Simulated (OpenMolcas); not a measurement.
# Er²⁺ among point charges: CASSCF and CASPT2 levels and susceptibility

Aim: the splitting of the states of Er²⁺ in the field of 8 point charges, its lowest levels with spin-orbit coupling and its magnetic susceptibility.

Program: OpenMolcas 26.06. Level of theory: state-averaged CASSCF and CASPT2, spin-orbit coupling by RASSI with atomic mean-field integrals. These are calculated values, not measurements, unless marked.

**1. Starting point**

```
Species                           : Er²⁺ (erbium, Z = 68, 66 electrons)
Basis                             : ANO-RCC-VDZP [7s6p4d2f1g], 68 functions
Scalar Hamiltonian                : DKH2, point nucleus
Inactive shells                   : 1s 2s 2p 3s 3p 3d 4s 4p 4d 5s 5p
Active space                      : 12 electrons in 7 orbitals (4f)
Some configurations of this space : 4f12
Orbitals                          : optimised for the highest spin of each parity, averaged over all roots
```

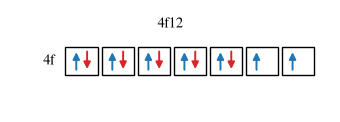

Outer shells as boxes.

The ion sits among 8 point charges of -1.5 e arranged as a hexagonal bipyramid (D6h), 2.79 Å from the ion, with the axial distance 2.427 Å.

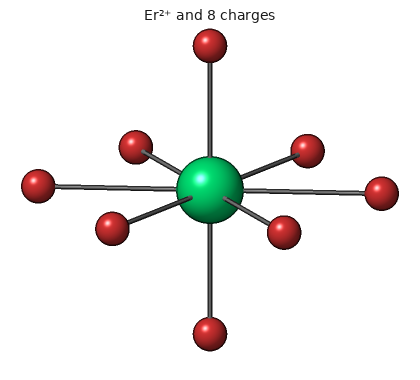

The ion and the point charges (red).

The work runs as a chain of OpenMolcas steps in one folder; each step below is one input file. Labels, J, g values, rates, χT and fits are worked out afterwards by a script from the matrices that RASSI stores. The input lists half of the charges; inversion (Group=XYZ) makes the rest.

**2. GATEWAY and SEWARD: basis and integrals**

Contents of a.inp:

```
&GATEWAY
Coord
1

Er 0.0 0.0 0.0
Basis=ANO-RCC-VDZP
Group=XYZ
NoMove
AngMom=0.0 0.0 0.0
AMFI
XField
4 Angstrom 0
2.790000 0.000000 0.000000 -1.500000
1.395000 2.416211 0.000000 -1.500000
1.395000 -2.416211 0.000000 -1.500000
0.000000 0.000000 2.427300 -1.500000
&SEWARD
```

The run is started by

```bash
OMP_NUM_THREADS=1 MOLCAS_MEM=2252 MOLCAS_PROJECT=a pymolcas a.inp > a.log
```

The program printed:

```text
Basis set label: ER.ANO-RCC...7S6P4D2F1G.

      Electronic valence basis set:
      ------------------
      Associated Effective Charge  68.000000 au
      Associated Actual Charge     68.000000 au
      Nuclear Model: Point charge

      Shell  nPrim  nBasis  Cartesian Spherical Contaminant
         s      25       7        X
         p      22       6        X
         d      15       4                 X
         f      11       2                 X
         g       4       1                 X
                  Relativistic Douglas-Kroll-Hess integrals:
                    - DKH order of Hamiltonian: 2
                    - DKH order of Properties : 0
                  Atomic mean-field integrals
```

**3. Reference wave functions, triplets of even parity, 21 roots**

Contents of a.inp:

```
&RASSCF
FileOrb=start.orb
Symmetry=1
Spin=3
nActEl=12 0 0
Inactive=15 12
Ras2=0 7
CIRoot=21 21 1
SDav=21
CIMx=300
Iter=120 100
PrWF=0.3
OrbListing=Nothing
MaxOrb=0
>>> COPY $Project.JobIph JOB001
```

start.orb holds the contracted functions of the basis, ordered by shell, or the orbitals of the step before.

The program printed (excerpt; [...] marks lines left out):

```text
[...]
      Number of active orbitals                  7
[...]
      Spin quantum number                      1.0
[...]
      Active orbitals                            0   7
[...]
      Number of CSFs                            21
      Number of root(s) required                21
[...]
      Convergence after 10 iterations
[...]
      Natural orbitals and occupation numbers for root  1
      sym 2:   1.302258   1.848871   1.848871   1.302258   1.848871   1.848871   2.000000
      Natural orbitals and occupation numbers for root  2
      sym 2:   1.305805   1.847098   1.847098   1.305805   1.847098   1.847098   2.000000
      Natural orbitals and occupation numbers for root  3
      sym 2:   1.654135   2.000000   1.654135   1.964193   1.381672   1.964193   1.381672
::    RASSCF root number  1 Total energy: -13078.34967259
::    RASSCF root number  2 Total energy: -13078.34946816
::    RASSCF root number  3 Total energy: -13078.34945409
[...]
::    RASSCF root number 18 Total energy: -13078.31510215
::    RASSCF root number 19 Total energy: -13078.19180202
::    RASSCF root number 20 Total energy: -13078.19180202
::    RASSCF root number 21 Total energy: -13078.19179558
```

**4. CASSCF: singlets of even parity, 28 roots**

Contents of a.inp:

```
&RASSCF
FileOrb=start.orb
Symmetry=1
Spin=1
nActEl=12 0 0
Inactive=15 12
Ras2=0 7
CIRoot=28 28 1
SDav=28
CIMx=300
Iter=120 100
PrWF=0.3
OrbListing=Nothing
MaxOrb=0
CIOnly
>>> COPY $Project.JobIph JOB002
```

The run is started by

```bash
OMP_NUM_THREADS=1 MOLCAS_MEM=2252 MOLCAS_PROJECT=a pymolcas a.inp > a.log
```

The program printed (excerpt; [...] marks lines left out):

```text
[...]
      Number of active orbitals                  7
[...]
      Spin quantum number                      0.0
[...]
      Active orbitals                            0   7
[...]
      Number of CSFs                            28
      Number of root(s) required                28
[...]
      Natural orbitals and occupation numbers for root  1
      sym 2:   1.176245   1.911878   1.911878   1.176245   1.911878   1.911878   2.000000
      Natural orbitals and occupation numbers for root  2
      sym 2:   1.176960   1.911520   1.911520   1.176960   1.911520   1.911520   2.000000
      Natural orbitals and occupation numbers for root  3
      sym 2:   1.851911   1.958650   1.188923   1.958296   1.191348   1.999999   1.850873
::    RASSCF root number  1 Total energy: -13078.31213207
::    RASSCF root number  2 Total energy: -13078.31190135
::    RASSCF root number  3 Total energy: -13078.31137540
[...]
::    RASSCF root number 25 Total energy: -13078.20483203
::    RASSCF root number 26 Total energy: -13078.20457623
::    RASSCF root number 27 Total energy: -13078.20457623
::    RASSCF root number 28 Total energy: -13077.99967530
```

CIOnly: the orbitals of an earlier block are kept, and only the CI is solved.

**5. State interaction with spin-orbit coupling**

Contents of a.inp:

```
&RASSI
NrOfJobIphs=2 21 27
1 2 3 4 5 6 7 8 9 10 11 12 13 14 15 16 17 18 19 20 21
1 2 3 4 5 6 7 8 9 10 11 12 13 14 15 16 17 18 19 20 21 22 23 24 25 26 27
IphNames
JOB001
JOB002
EJob
SpinOrbit
DIPRint=1.0
SOCoupling=1000.0
Subsets=2
Property=9
'ANGMOM' 1 'ANGMOM' 2 'ANGMOM' 3 'MLTPL  1' 1 'MLTPL  1' 2 'MLTPL  1' 3
'AMFI' 1 'AMFI' 2 'AMFI' 3
SOProperty=3
'ANGMOM' 1 'ANGMOM' 2 'ANGMOM' 3
```

The program printed:

```text
SPIN-FREE ENERGIES:
  (Shifted by EMIN (a.u.) =     -13078.3496725857)

 SF State       Relative EMIN(au)   Rel lowest level(eV)    D:o, cm**(-1)      L_eff

     1             0.0000000000        0.0000000000              0.0000         5.0
     2             0.0002044274        0.0055627517             44.8666         5.0
     3             0.0002184975        0.0059456212             47.9547         5.0
     4             0.0002184975        0.0059456212             47.9547         5.0
     5             0.0005936601        0.0161543131            130.2933         5.0
     6             0.0005936601        0.0161543131            130.2933         5.0
     7             0.0010601615        0.0288484646            232.6786         5.0
     8             0.0010601615        0.0288484646            232.6786         5.0
     9             0.0012002479        0.0326604080            263.4240         5.0
    10             0.0012002479        0.0326604080            263.4240         5.0
    11             0.0012891095        0.0350784555            282.9268         5.0
    12             0.0342139142        0.9310080339           7509.0862         3.0
    13             0.0342139142        0.9310080339           7509.0862         3.0
    14             0.0343882150        0.9357510005           7547.3408         3.0
    15             0.0343882150        0.9357510005           7547.3408         3.0
    16             0.0344504373        0.9374441549           7560.9970         3.0
    17             0.0345364102        0.9397835981           7579.8659         3.0
    18             0.0345704375        0.9407095268           7587.3340         3.0
    22             0.0375405136        1.0215294150           8239.1904         4.0
    23             0.0377712350        1.0278076646           8289.8279         4.0
    24             0.0382971873        1.0421195564           8405.2611         4.0
    25             0.0382971873        1.0421195564           8405.2611         4.0
    26             0.0392199465        1.0672291118           8607.7833         4.0
    27             0.0392199465        1.0672291118           8607.7833         4.0
    28             0.0394649984        1.0738973147           8661.5660         4.0
    29             0.0394649984        1.0738973147           8661.5660         4.0
    30             0.0395890364        1.0772725614           8688.7892         4.0
    31             0.1184769248        3.2239213629          26002.6794         2.0
    32             0.1190926700        3.2406766417          26137.8198         2.0
    33             0.1190926700        3.2406766417          26137.8198         2.0
    34             0.1197059264        3.2573641996          26272.4141         2.0
    35             0.1197059264        3.2573641996          26272.4141         2.0
    36             0.1436662774        3.9093585646          31531.1033         6.0
    37             0.1436669549        3.9093769996          31531.2520         6.0
    38             0.1437737089        3.9122819240          31554.6818         6.0
    39             0.1439189014        3.9162328149          31586.5478         6.0
    40             0.1439189014        3.9162328149          31586.5478         6.0
    41             0.1443127370        3.9269496264          31672.9848         6.0
    42             0.1443127370        3.9269496264          31672.9848         6.0
    43             0.1447768129        3.9395777742          31774.8376         6.0
Eigenvalues of complex Hamiltonian:
   -----------------------------------
  (Shifted by EMIN (a.u.) =     -13078.3496725857)

 SO State       Relative EMIN(au)   Rel lowest level(eV)    D:o, cm**(-1)     J-value

     1            -0.0267607319        0.0000000003              0.0000         4.6
     2            -0.0267607319        0.0000000000              0.0000         4.6
     3            -0.0266145925        0.0039766536             32.0739         5.3
     4            -0.0265280230        0.0063323313             51.0737         3.7
     5            -0.0265280230        0.0063323313             51.0737         3.7
     6            -0.0264731310        0.0078260171             63.1211         5.3
     7            -0.0261569103        0.0164308224            132.5235         5.7
     8            -0.0261569103        0.0164308231            132.5235         5.7
     9            -0.0258366742        0.0251448892            202.8072         5.9
    10            -0.0258366741        0.0251448916            202.8072         5.9
    11            -0.0257623813        0.0271665042            219.1126         3.8
    12            -0.0257373425        0.0278478439            224.6080         2.0
    13            -0.0256903229        0.0291273126            234.9276         5.0
    14             0.0017072120        0.7746522161           6247.9915         2.9
    15             0.0018266346        0.7779018698           6274.2017         2.9
    16             0.0021207513        0.7859051940           6338.7529         3.5
    17             0.0021207513        0.7859051950           6338.7529         3.5
    18             0.0026839442        0.8012304547           6462.3594         3.9
    19             0.0026839442        0.8012304548           6462.3594         3.9
    20             0.0028192556        0.8049124640           6492.0568         1.6
    21             0.0028192556        0.8049124639           6492.0568         1.6
    22             0.0029105505        0.8073967243           6512.0938         4.0
    23             0.0055035036        0.8779545740           7081.1812         4.1
    24             0.0055747336        0.8798928408           7096.8144         4.1
    25             0.0055764698        0.8799400846           7097.1954         3.3
    26             0.0055764698        0.8799400861           7097.1954         3.3
    27             0.0058262563        0.8867371212           7152.0172         4.6
    28             0.0058262563        0.8867371220           7152.0172         4.6
    29             0.0061321793        0.8950617111           7219.1596         4.8
    30             0.0061321795        0.8950617157           7219.1596         4.8
    31             0.0062150711        0.8973173120           7237.3522         2.0
    32             0.0062150711        0.8973173115           7237.3522         2.0
    33             0.0062653932        0.8986866459           7248.3966         5.0
    34             0.0260622471        1.4373864846          11593.3038         2.9
    35             0.0261421500        1.4395607529          11610.8405         3.5
    36             0.0261421500        1.4395607524          11610.8405         3.5
    37             0.0262550246        1.4426322276          11635.6136         2.9
    38             0.0264176243        1.4470567908          11671.3001         3.9
    39             0.0264176243        1.4470567894          11671.3001         3.9
    40             0.0264752910        1.4486259815          11683.9565         1.7
    41             0.0264752910        1.4486259810          11683.9565         1.7
Weights of the five most important spin-orbit-free states for each spin-orbit state.

 SO State  Total energy (au)           Spin-free states, spin, and weights
 -------------------------------------------------------------------------------------------------------
    1        -0.026761       1 1.0  0.3649    2 1.0  0.3086    4 1.0  0.2992    8 1.0  0.0057    7 1.0  0.0057
    2        -0.026761       1 1.0  0.3649    2 1.0  0.3086    3 1.0  0.2992    7 1.0  0.0057    8 1.0  0.0057
    3        -0.026615       1 1.0  0.4151    6 1.0  0.2175    5 1.0  0.2175    3 1.0  0.0722    4 1.0  0.0722
    4        -0.026528       4 1.0  0.3993    3 1.0  0.3993   10 1.0  0.1049    7 1.0  0.0256    6 1.0  0.0176
    5        -0.026528       4 1.0  0.3993    3 1.0  0.3993    9 1.0  0.1049    8 1.0  0.0256    5 1.0  0.0176
    6        -0.026473       2 1.0  0.4129    5 1.0  0.2902    6 1.0  0.2902   43 0.0  0.0055    3 1.0  0.0005
    7        -0.026157       5 1.0  0.4410    7 1.0  0.1717    8 1.0  0.1717    2 1.0  0.0774    9 1.0  0.0326
    8        -0.026157       6 1.0  0.4410    7 1.0  0.1717    8 1.0  0.1717    2 1.0  0.0774    9 1.0  0.0326
    9        -0.025837       7 1.0  0.4337   11 1.0  0.3110    6 1.0  0.0789    5 1.0  0.0789   10 1.0  0.0721
   10        -0.025837       8 1.0  0.4337   11 1.0  0.3110    6 1.0  0.0789    5 1.0  0.0789    9 1.0  0.0721
   11        -0.025762       8 1.0  0.2288    7 1.0  0.2288   11 1.0  0.1869   10 1.0  0.1750    9 1.0  0.1750
   12        -0.025737      10 1.0  0.4238    9 1.0  0.4238    8 1.0  0.0734    7 1.0  0.0734   36 0.0  0.0056
```

Time for these steps: 7.8 s (1 thread, shared host).

States without spin-orbit coupling:

```csv
state,degeneracy,E (cm-1),free-ion L (%)
triplet,1,0,H (100)
triplet,1,45,H (100)
triplet,2,48,H (100)
triplet,2,130,H (100)
triplet,2,233,H (100)
triplet,2,263,H (100)
triplet,1,283,H (100)
triplet,2,7509,F (100)
triplet,2,7547,F (100)
triplet,1,7561,F (100)
triplet,1,7580,F (100)
triplet,1,7587,F (100)
singlet,1,8239,G (100)
singlet,1,8290,G (100)
singlet,2,8405,G (100)
singlet,2,8608,G (100)
singlet,2,8662,G (100)
singlet,1,8689,G (100)
singlet,1,26003,D (100)
singlet,2,26138,D (100)
singlet,2,26272,D (100)
singlet,2,31531,I (100)
singlet,1,31555,I (100)
singlet,2,31587,I (100)
```

With spin-orbit coupling:

```json
{"E (cm-1)": "0.0", "Degeneracy": "2", "2S+1": "3", "J": "6.00", "abs mJ (%)": "4 (99)", "g": "0.00 0.00 9.18"}
{"E (cm-1)": "32.1", "Degeneracy": "1", "2S+1": "3", "J": "6.00", "abs mJ (%)": "3 (100)", "g": ""}
{"E (cm-1)": "51.1", "Degeneracy": "2", "2S+1": "3", "J": "6.00", "abs mJ (%)": "5 (100)", "g": "0.00 0.00 11.61"}
{"E (cm-1)": "63.1", "Degeneracy": "1", "2S+1": "3", "J": "6.00", "abs mJ (%)": "3 (100)", "g": ""}
{"E (cm-1)": "132.5", "Degeneracy": "2", "2S+1": "3", "J": "6.00", "abs mJ (%)": "2 (99)", "g": "0.00 0.00 4.48"}
{"E (cm-1)": "202.8", "Degeneracy": "2", "2S+1": "3", "J": "6.00", "abs mJ (%)": "1 (100)", "g": "0.00 0.00 2.25"}
{"E (cm-1)": "219.1", "Degeneracy": "1", "2S+1": "3", "J": "6.00", "abs mJ (%)": "6 (65)", "g": ""}
{"E (cm-1)": "224.6", "Degeneracy": "1", "2S+1": "3", "J": "6.00", "abs mJ (%)": "6 (100)", "g": ""}
{"E (cm-1)": "234.9", "Degeneracy": "1", "2S+1": "3", "J": "6.00", "abs mJ (%)": "0 (65)", "g": ""}
{"E (cm-1)": "6248", "Degeneracy": "1", "2S+1": "3", "J": "4.00", "abs mJ (%)": "3 (100)", "g": ""}
{"E (cm-1)": "6274", "Degeneracy": "1", "2S+1": "3", "J": "4.00", "abs mJ (%)": "3 (100)", "g": ""}
{"E (cm-1)": "6339", "Degeneracy": "2", "2S+1": "3", "J": "4.00", "abs mJ (%)": "2 (99)", "g": "0.00 0.00 4.35"}
{"E (cm-1)": "6462", "Degeneracy": "2", "2S+1": "3", "J": "4.00", "abs mJ (%)": "1 (100)", "g": "0.00 0.00 2.23"}
{"E (cm-1)": "6492", "Degeneracy": "2", "2S+1": "3", "J": "4.01", "abs mJ (%)": "4 (99)", "g": "0.00 0.00 8.66"}
{"E (cm-1)": "6512", "Degeneracy": "1", "2S+1": "3", "J": "4.00", "abs mJ (%)": "0 (100)", "g": ""}
{"E (cm-1)": "7081", "Degeneracy": "1", "2S+1": "3", "J": "5.00", "abs mJ (%)": "3 (100)", "g": ""}
{"E (cm-1)": "7097", "Degeneracy": "1", "2S+1": "3", "J": "5.00", "abs mJ (%)": "3 (100)", "g": ""}
{"E (cm-1)": "7097", "Degeneracy": "2", "2S+1": "3", "J": "4.99", "abs mJ (%)": "4 (99)", "g": "0.00 0.00 8.22"}
{"E (cm-1)": "7152", "Degeneracy": "2", "2S+1": "3", "J": "5.00", "abs mJ (%)": "2 (99)", "g": "0.00 0.00 3.91"}
{"E (cm-1)": "7219", "Degeneracy": "2", "2S+1": "3", "J": "5.00", "abs mJ (%)": "1 (95)", "g": "0.00 0.00 1.39"}
{"E (cm-1)": "7237", "Degeneracy": "2", "2S+1": "3", "J": "5.00", "abs mJ (%)": "5 (95)", "g": "0.00 0.00 9.69"}
{"E (cm-1)": "7248", "Degeneracy": "1", "2S+1": "3", "J": "5.00", "abs mJ (%)": "0 (100)", "g": ""}
{"E (cm-1)": "11593", "Degeneracy": "1", "2S+1": "3", "J": "4.00", "abs mJ (%)": "3 (100)", "g": ""}
{"E (cm-1)": "11611", "Degeneracy": "2", "2S+1": "3", "J": "4.00", "abs mJ (%)": "2 (95)", "g": "0.00 0.00 3.37"}
```

The table of states holds 24 of 31 computed; the rest, higher up, is left out. Principal g values are given for doublets only; a zero marks a field direction without first-order Zeeman splitting.

Powder χT (cm³ K/mol): 2.92 at 2 K, 3.34 at 5 K, 4.03 at 10 K, 5.11 at 20 K, 6.34 at 50 K, 6.82 at 100 K, 6.98 at 150 K, 7.04 at 200 K, 7.08 at 250 K, 7.10 at 300 K.

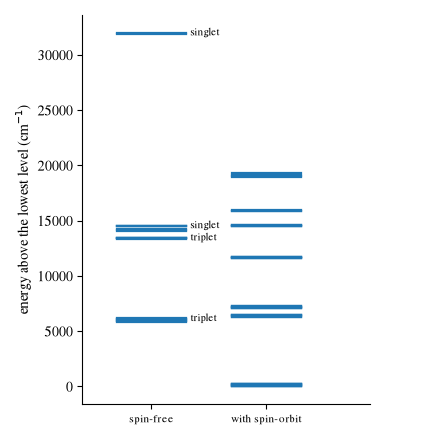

The states in the field without (left) and with (right) spin-orbit coupling.

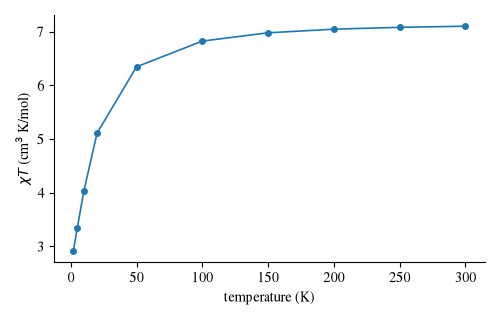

χT against temperature.

Stevens parameters of the J = 6 multiplet, 235 cm⁻¹ wide (cm⁻¹): B20 = -8.925e-02, B40 = 1.965e-02, B60 = -2.969e-05, B66 = -5.054e-04.

Orbitals of the lowest block (energies include the constant potential of the surroundings):

```csv
shell,space,energy (hartree),mean occupation,⟨r²⟩ (bohr²)
1s,inactive,-2118.0724,2.000,0.000535
2s,inactive,-359.1783,2.000,0.00874
2p,inactive,-318.2298,6.000,0.00712
3s,inactive,-81.0450,2.000,0.0577
3p,inactive,-68.2618,6.000,0.0580
3d,inactive,-51.8022,10.000,0.0487
4s,inactive,-15.4591,2.000,0.293
4p,inactive,-11.1446,6.000,0.330
4d,inactive,-5.1617,10.000,0.399
4f,RAS2,,12.000,0.815
5s,inactive,-0.4565,2.000,1.85
5p,inactive,0.6460,6.000,2.57
```

[end of part 1 of 2]

Run times: of two timed runs behind this, the shorter took 7.8 s of wall time and the longer 8.4 s, on one thread (processor not recorded).
